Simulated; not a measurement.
**Single-point calculation, with input and output: Al2BN3**

System: Al2BN3 (P6/mmm, 6 atoms in the cell).
Method: DFT PBE, scalar-relativistic, plane waves, PAW, spin-polarised.

The structure was made by a generator, so it may or may not be a known phase. Figures and captions count atoms from 1; the log counts them from 0 in places.

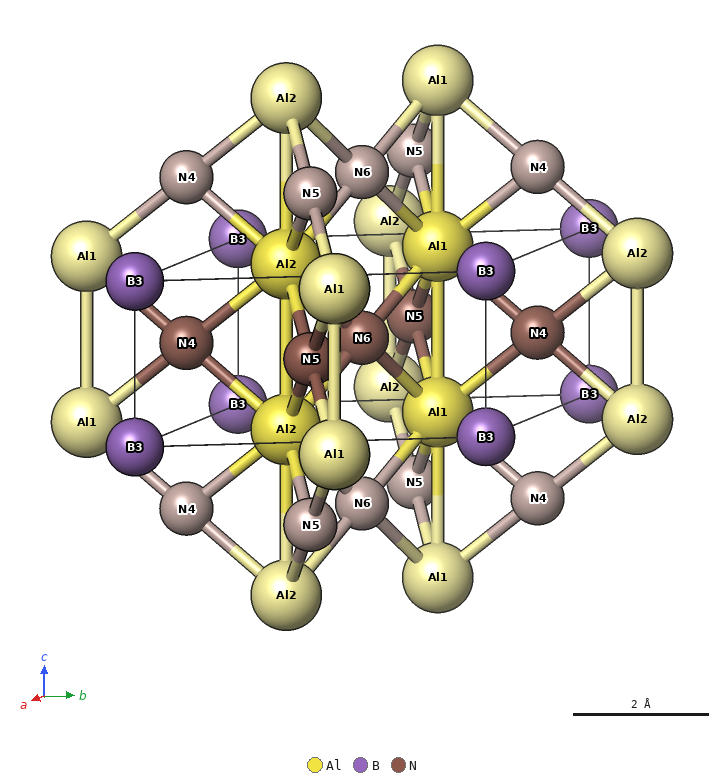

Figure 1. The input geometry (ball-and-stick view of the cell of the calculation, seen slightly off an axis; neighbours outside the cell are drawn fainter; atoms are numbered from 1 in the order of the input).

### Input file
```yaml
crystal:
  lattice:
    - [5.3713388951, 0.0, 0.0]
    - [-2.6856694475, 4.6517159355, 0.0]
    - [0.0, 0.0, 2.4848435826]
  atoms:
    - { symbol: Al, position: [0.3333333333, 0.6666666667, 0.0] }
    - { symbol: Al, position: [0.6666666667, 0.3333333333, 0.0] }
    - { symbol: B, position: [0.0, 0.0, 0.0] }
    - { symbol: "N", position: [0.5, 0.0, 0.5], spin: 1.0 }
    - { symbol: "N", position: [0.0, 0.5, 0.5], spin: 1.0 }
    - { symbol: "N", position: [0.5, 0.5, 0.5], spin: 1.0 }
basis:
  ecutwfc: 420
kpoints:
  mp_grid: { grid: [6, 6, 8] }
hamiltonian:
  xc: pbe
scf:
  occupations: { method: gaussian, width: 0.1 }
  lower_state_search: "off"
output:
  forces: true
  stress: true
  eigenvalues: true
  populations: true
magnetization:
  spin_polarized: true
```

Machine: 1 thread of Arm Neoverse V1, 24 GiB of memory available, shared host.

Command:
```bash
dft run input.yaml --threads 1 --pin off --max-ram 2560MiB --backend cpu --events-out ev --progress --plain --runs-dir out
```

### The program's output
```
Engine: dft, aarch64-unknown-linux-gnu
Pseudopotentials: kind: paw
Pseudopotential: Al, paw, valence charge 3, recommended cutoff 420 eV (normal), Al.paw
Pseudopotential: B, paw, valence charge 3, recommended cutoff 420 eV (normal), B.paw
Pseudopotential: N, paw, valence charge 5, recommended cutoff 420 eV (normal), N.paw
Functional definition: PBE
  parameter kappa = 0.804
  parameter beta = 0.06672455060314922
  exchange = pbe_x(kappa = kappa, mu = beta*pi^2/3)
  correlation = pbe_c(beta = beta)
Crystal: 6 atoms, lattice volume = 62.086 Å³
Basis set: ecut = 420 eV, 1191 PW (Γ), exchange–correlation on 72×72×36 points (8 copies of the dense FFT grid, shifted against one another)
Bands: 20, of which v1, the nominal top of the filled ones, is band 12 counted from 1 (11 counted from 0)
Symmetry: 24 space group operations
Space group: P6/mmm (ITA 191), of the structure as read, at distance tolerance 4.0e-5 Å
Magnetic group: BNS 191.233 (UNI 1463), of the structure as read, at distance tolerance 4.0e-5 Å
k-points: 35 of 288
Non-local potential: Al, projectors of the file, l = 0: 2, l = 1: 2, l = 2: 1
Non-local potential: B, projectors of the file, l = 0: 2, l = 1: 2, l = 2: 1
Non-local potential: N, projectors of the file, l = 0: 2, l = 1: 2, l = 2: 1
PAW form: soft (Blöchl's): semilocal exchange-correlation on the pseudo side does not see the compensation charge
PAW one-centre angular grid: Al, 110 points (default); XC on 64 Gauss nodes
PAW one-centre angular grid: B, 110 points (default); XC on 64 Gauss nodes
PAW one-centre angular grid: N, 110 points (default); XC on 64 Gauss nodes
Starting moments: Σ|m| = 3 μB on 3 of 6 sites
Initial wavefunctions: pseudopotential atomic-orbital guess
Functional: x = pbe(κ = 0.804, μ = 0.2195149727645171), c = pbe(β = 0.06672455060314922)
SCF iter   1: F=—  HF=-2381.707778 eV  |F-HF|=—  |Δ(HF+E_count)|=         —  Δρ=8.77e-2 (↑5.13e-2 ↓8.77e-2)  dr2=2.06e1  dr2_m=3.38e-1  M=1.464 μB ∫|m|=1.627 μB  β_m=0.30  ethr=3.10e-3  ⟨swp⟩=6.0  Hψ=7322  notcnv=0  defer=5
preconditioner: auto → none  [metal: Δε(μ)=0.017 eV  Ē_g=12.916 eV  σ=0.100 eV  W_gap=0.09  n_scr=6 (ndim 8)  ℏωp=23.1 eV  f_vac=0.000  D(μ)=3.71/eV (n_scr^D=32)  sad-step TF]
SCF iter   2: F=—  HF=-2378.950141 eV  |F-HF|=—  |Δ(HF+E_count)|=    2.76e0  Δρ=4.11e-2 (↑2.16e-2 ↓4.11e-2)  dr2=3.83e0  dr2_m=1.24e-1  M=1.560 μB ∫|m|=1.706 μB  β_m=0.30  ethr=3.10e-3  ⟨swp⟩=2.1  Hψ=3110  notcnv=0  defer=192
SCF iter   3: F=—  HF=-2378.207555 eV  |F-HF|=—  |Δ(HF+E_count)|=   7.43e-1  Δρ=2.05e-2 (↑1.86e-2 ↓2.05e-2)  dr2=3.88e-1  dr2_m=1.09e-1  M=1.300 μB ∫|m|=1.576 μB  β_m=0.30  ethr=3.10e-3  ⟨swp⟩=2.6  Hψ=2775  notcnv=0  defer=201
SCF iter   4: F=—  HF=-2378.185757 eV  |F-HF|=—  |Δ(HF+E_count)|=   2.18e-2  Δρ=1.64e-2 (↑1.64e-2 ↓8.44e-3)  dr2=3.35e-1  dr2_m=6.10e-2  M=1.256 μB ∫|m|=1.544 μB  β_m=0.30  ethr=1.62e-3  ⟨swp⟩=3.0  Hψ=2862  notcnv=0  defer=205
SCF iter   5: F=—  HF=-2378.158082 eV  |F-HF|=—  |Δ(HF+E_count)|=   2.77e-2  Δρ=1.03e-2 (↑1.03e-2 ↓8.24e-3)  dr2=1.91e-2  dr2_m=4.65e-2  M=1.156 μB ∫|m|=1.448 μB  β_m=0.30  ethr=1.40e-3  ⟨swp⟩=1.7  Hψ=1770  notcnv=0  defer=194
SCF iter   6: F=—  HF=-2378.170124 eV  |F-HF|=—  |Δ(HF+E_count)|=   1.20e-2  Δρ=8.25e-3 (↑8.25e-3 ↓7.81e-3)  dr2=1.94e-3  dr2_m=3.64e-2  M=1.076 μB ∫|m|=1.363 μB  β_m=0.30  ethr=7.97e-5  ⟨swp⟩=1.3  Hψ=1515  notcnv=0  defer=191
SCF iter   7: F=—  HF=-2378.181423 eV  |F-HF|=—  |Δ(HF+E_count)|=   1.13e-2  Δρ=7.49e-3 (↑7.15e-3 ↓7.49e-3)  dr2=9.56e-4  dr2_m=3.04e-2  M=0.998 μB ∫|m|=1.279 μB  β_m=0.30  ethr=8.07e-6  ⟨swp⟩=2.2  Hψ=1930  notcnv=0  defer=191
SCF iter   8: F=—  HF=-2378.190473 eV  |F-HF|=—  |Δ(HF+E_count)|=   9.05e-3  Δρ=6.69e-3 (↑6.61e-3 ↓6.69e-3)  dr2=2.31e-4  dr2_m=2.51e-2  M=0.932 μB ∫|m|=1.207 μB  β_m=0.30  ethr=3.98e-6  ⟨swp⟩=2.2  Hψ=1991  notcnv=0  defer=191
SCF iter   9: F=—  HF=-2378.197942 eV  |F-HF|=—  |Δ(HF+E_count)|=   7.47e-3  Δρ=6.05e-3 (↑5.99e-3 ↓6.05e-3)  dr2=2.78e-5  dr2_m=2.06e-2  M=0.875 μB ∫|m|=1.142 μB  β_m=0.30  ethr=9.63e-7  ⟨swp⟩=2.0  Hψ=2026  notcnv=0  defer=191
SCF iter  10: F=—  HF=-2378.204100 eV  |F-HF|=—  |Δ(HF+E_count)|=   6.16e-3  Δρ=5.51e-3 (↑5.51e-3 ↓5.43e-3)  dr2=4.97e-5  dr2_m=1.70e-2  M=0.826 μB ∫|m|=1.083 μB  β_m=0.30  ethr=1.16e-7  ⟨swp⟩=3.3  Hψ=2650  notcnv=0  defer=191
Mixer restart at iter 10: flushing history
spin-set hold released at iteration 10 (site moments contracting): the magnetisation degrees of freedom join the quasi-Newton model from the next iteration; the mixer history was flushed
SCF iter  11: F=—  HF=-2378.209169 eV  |F-HF|=—  |Δ(HF+E_count)|=   5.07e-3  Δρ=5.00e-3 (↑5.00e-3 ↓4.90e-3)  dr2=4.76e-5  dr2_m=1.39e-2  M=0.783 μB ∫|m|=1.030 μB  β_m=0.23  ethr=1.16e-7  ⟨swp⟩=3.2  Hψ=2562  notcnv=0  defer=194
SCF iter  12: F=—  HF=-2378.222578 eV  |F-HF|=—  |Δ(HF+E_count)|=   1.34e-2  Δρ=3.24e-3 (↑3.23e-3 ↓3.24e-3)  dr2=8.51e-5  dr2_m=5.93e-3  M=0.649 μB ∫|m|=0.852 μB  β_m=0.63  ethr=1.16e-7  ⟨swp⟩=3.0  Hψ=2910  notcnv=0  defer=194
SCF iter  13: F=—  HF=-2378.234326 eV  |F-HF|=—  |Δ(HF+E_count)|=   1.17e-2  Δρ=1.82e-3 (↑1.82e-3 ↓1.79e-3)  dr2=2.69e-3  dr2_m=4.20e-4  M=0.386 μB ∫|m|=0.495 μB  β_m=0.81  ethr=1.16e-7  ⟨swp⟩=3.8  Hψ=3377  notcnv=0  defer=196
SCF iter  14: F=—  HF=-2378.234310 eV  |F-HF|=—  |Δ(HF+E_count)|=   1.61e-5  Δρ=1.37e-3 (↑8.10e-4 ↓1.37e-3)  dr2=1.11e-3  dr2_m=2.04e-4  M=0.359 μB ∫|m|=0.455 μB  β_m=0.91  ethr=1.16e-7  ⟨swp⟩=2.9  Hψ=2738  notcnv=0  defer=197
SCF iter  15: F=—  HF=-2378.234729 eV  |F-HF|=—  |Δ(HF+E_count)|=   4.19e-4  Δρ=6.63e-4 (↑5.79e-4 ↓6.63e-4)  dr2=1.80e-3  dr2_m=2.64e-5  M=0.340 μB ∫|m|=0.417 μB  β_m=0.74  ethr=1.16e-7  ⟨swp⟩=3.3  Hψ=2863  notcnv=0  defer=197
SCF iter  16: F=—  HF=-2378.234443 eV  |F-HF|=—  |Δ(HF+E_count)|=   2.86e-4  Δρ=3.50e-4 (↑1.77e-4 ↓3.50e-4)  dr2=6.15e-5  dr2_m=7.20e-6  M=0.322 μB ∫|m|=0.392 μB  β_m=0.87  ethr=1.16e-7  ⟨swp⟩=2.6  Hψ=2266  notcnv=0  defer=197
SCF iter  17: F=—  HF=-2378.234476 eV  |F-HF|=—  |Δ(HF+E_count)|=   3.30e-5  Δρ=1.04e-4 (↑4.86e-5 ↓1.04e-4)  dr2=4.70e-6  dr2_m=1.05e-6  M=0.313 μB ∫|m|=0.380 μB  β_m=0.84  ethr=1.16e-7  ⟨swp⟩=2.1  Hψ=2016  notcnv=0  defer=197
SCF iter  18: F=—  HF=-2378.234477 eV  |F-HF|=—  |Δ(HF+E_count)|=   2.47e-7  Δρ=5.37e-5 (↑1.75e-5 ↓5.37e-5)  dr2=9.05e-7  dr2_m=2.81e-7  M=0.311 μB ∫|m|=0.377 μB  β_m=0.92  ethr=1.96e-8  ⟨swp⟩=2.2  Hψ=1964  notcnv=0  defer=197
iter 19 did not close the SCF: its close was put off for a magnetic moment that had not settled (scf_convergence_deferred on its scf_iter line)
SCF iter  19: F=-2378.234477 eV  HF=-2378.234477 eV  |F-HF|=2.16e-8  |Δ(HF+E_count)|=   1.69e-7  Δρ=1.70e-5 (↑8.08e-6 ↓1.70e-5)  dr2=9.68e-8  dr2_m=3.44e-8  M=0.309 μB ∫|m|=0.374 μB  β_m=0.96  ethr=4.17e-10  ⟨swp⟩=8.2  Hψ=7599  notcnv=0
iter 20 did not close the SCF: its close was put off for a magnetic moment that had not settled (scf_convergence_deferred on its scf_iter line)
SCF iter  20: F=-2378.234477 eV  HF=-2378.234477 eV  |F-HF|=7.30e-10  |Δ(HF+E_count)|=  2.79e-10  Δρ=1.41e-6 (↑1.26e-6 ↓1.41e-6)  dr2=1.17e-10  dr2_m=9.74e-10  M=0.309 μB ∫|m|=0.375 μB  β_m=0.98  ethr=4.03e-10  ⟨swp⟩=2.1  Hψ=4151  notcnv=0
SCF iter  21: F=-2378.234477 eV  HF=-2378.234477 eV  |F-HF|=1.05e-11  |Δ(HF+E_count)|=   2.85e-9  Δρ=2.12e-7 (↑1.57e-7 ↓2.12e-7)  dr2=1.16e-11  dr2_m=1.71e-11  M=0.309 μB ∫|m|=0.375 μB  ethr=1.00e-12  ⟨swp⟩=1.0  Hψ=4298  notcnv=0
SCF 1 converged in 21 iterations: F = -2378.234477 eV  dr2 = 1.16e-11
  greatest PAW one-centre occupation: 0.819 electrons in one spin orbital (limit 2), on the N atom at site 5 (counted from 0), in its partial waves of l = 0
```

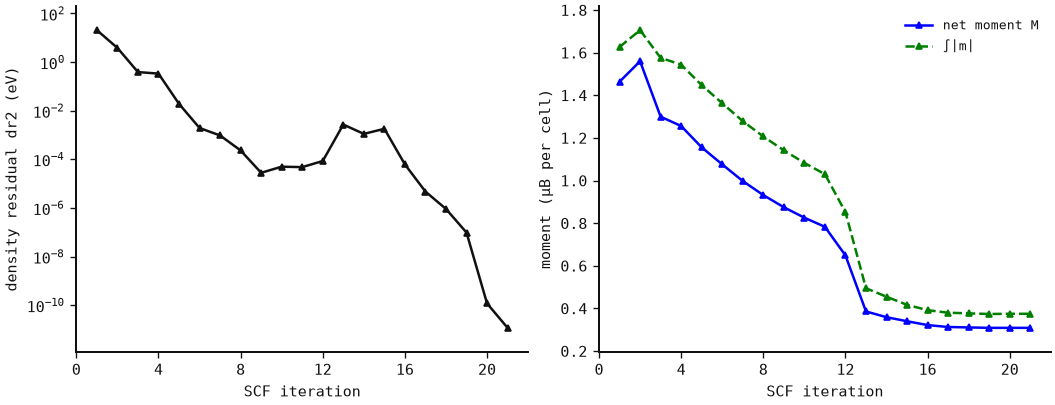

Figure 2. Convergence of the self-consistent field: density residual dr2 and magnetic moment against the SCF iteration. The residual comes down, with one marked jump up, by a factor of about 30, at step 13. The net moment goes from 1.5 to 0.3 μB per cell.

```
SCF converged after 21 iterations
Magnetization: 0.3092 μB (12.1546 up, 11.8454 down)
Absolute magnetization: 0.3751 μB (∫|ρ↑−ρ↓|, with the PAW one-centre terms)
Spin contamination: 0.0017 ħ² per cell (⟨S²⟩ above its minimum at these occupations)
Per-site moments (μB) at R_I (Å): [(0.00029292057821371444, 0.8196080585555248), (0.0002929205782136915, 0.8196080585555248), (-0.018805128695078808, 1.0249979778225), (0.09309604046472916, 0.8196080585555248), (0.09309604046472914, 0.8196080585555248), (0.09309604046472911, 0.819608058555525)]
Free energy (F): -2378.234477 eV
Harris-Foulkes:  -2378.234477 eV  (|F-HF|=1.05e-11)
Internal energy: -2378.218998 eV  (E = F + TS)
E sigma→0 (E₀):  -2378.226737 eV
Entropy (-TS):   -0.015479 eV (-2.580 meV/atom)
Fermi energy:    7.122307 eV
--- Per-component energies (eV) ---
  E_band       = 24.798029
  E_kinetic    = 474.236946
  E_local      = -716.714739  (includes V_loc(G=0)·N_el)
  E_nonlocal   = 174.412991
  E_hartree    = 239.764356
  E_xc         = -288.732722
  E_vxc        = -321.091420  (∫ρ·V_xc dr)
  E_paw        = -1393.550051  (= ΣΔE_a)
  E_vpaw       = -65.574718  (= ΣTr[D̂ρ^β])
  E_aug_tail   = 0.000278  (compensation charges beyond the density's cutoff)
  E_ewald      = -867.636057
  E_smearing   = -0.015479  (= −TS)
  E_closure    = -0.000000  (closes the sum)
  Σ components = -2378.234477   (vs F -2378.234477, Δ=0.00e0)
--- Forces (eV/Å), atoms counted from 1 ---
  atom   1  Al     0.00000000     0.00000000     0.00000000
  atom   2  Al    -0.00000000     0.00000000     0.00000000
  atom   3  B     -0.00000000    -0.00000000     0.00000000
  atom   4  N     -0.00000000     0.00000000     0.00000000
  atom   5  N      0.00000000     0.00000000     0.00000000
  atom   6  N      0.00000000     0.00000000     0.00000000
  max |Σ_I F_I| component: 4.63e-18 eV/Å
--- Stress (GPa, compression-positive) ---
       -1.407634      -0.000000       0.000000
       -0.000000      -1.407634       0.000000
        0.000000       0.000000       5.668700
  P = ⅓ Tr σ = 0.9511 GPa (9.511 kbar)
--- Band table (eV; the first three rows and the last of 70) ---
  k-point 0 ↑: bands = ["-9.6212", "-7.0353", "-7.0353", "-1.6136", "0.7556", "1.6458", "1.6458", "5.8641", "5.8641", "7.1348", "7.2502", "8.0177", "8.0177", "9.9629", "9.9629", "13.3616", "14.3415", "14.9736", "14.9736", "16.3170"]
  k-point 1 ↑: bands = ["-9.3561", "-6.8150", "-6.8150", "-1.3544", "1.0111", "1.9169", "1.9169", "5.8501", "6.0121", "6.0121", "6.9513", "6.9513", "7.2746", "9.9967", "9.9967", "13.0160", "13.7013", "15.4021", "15.4021", "17.4831"]
  k-point 2 ↑: bands = ["-8.6112", "-6.2029", "-6.2029", "-0.6509", "1.5790", "2.6805", "2.6805", "3.4236", "4.7567", "4.7567", "6.4102", "6.4102", "7.6339", "9.9017", "9.9017", "10.4687", "14.4217", "14.4488", "16.4997", "16.4997"]
  k-point 34 ↓: bands = ["-6.0587", "-6.0587", "-4.8766", "0.6311", "0.6311", "1.7011", "3.0678", "3.0678", "4.1814", "4.6865", "5.8726", "7.1155", "7.1155", "7.6903", "9.7397", "9.7397", "13.3716", "13.3716", "16.4985", "17.4618"]
--- Löwdin populations: 6 sites ---
  site symbol       q [e]    m [muB]
     0     Al      1.8806    -0.0093
     1     Al      1.8806    -0.0093
     2      B      2.8302    -0.0330
     3      N      5.7267     0.1197
     4      N      5.7267     0.1197
     5      N      5.7267     0.1197
  spilling = 0.009519 (of n_electrons = 24.000000)
```

### File populations.tsv
```
# site	symbol	l	j	q_up	q_dn
# orbitals = lowdin
# n_electrons = 24.000000
# spilling = 0.009519
0	Al	0_3S	-	0.231820	0.235038
0	Al	1_3P	-	0.703811	0.709883
1	Al	0_3S	-	0.231820	0.235038
1	Al	1_3P	-	0.703811	0.709883
2	B	0_2S	-	0.802726	0.805930
2	B	1_2P	-	0.595895	0.625673
3	N	0_2S	-	0.774138	0.770594
3	N	1_2P	-	2.149106	2.032903
4	N	0_2S	-	0.774138	0.770594
4	N	1_2P	-	2.149106	2.032903
5	N	0_2S	-	0.774138	0.770594
5	N	1_2P	-	2.149106	2.032903
```

### Key numbers

- outcome: converged
- space group (tolerance 0.01 Å): P6/mmm (191)
- electrons treated: 24
- free energy: −2378.2345 eV
- Fermi energy: 7.122 eV
- gap on the k-point mesh: none (metallic)
- net moment of the cell: 0.31 μB
- integrated absolute moment: 0.38 μB
- pressure: 0.95 GPa
- largest force (length of the vector): under 0.001 eV/Å
- wall time: 12 s
- peak memory: 0.35 GiB
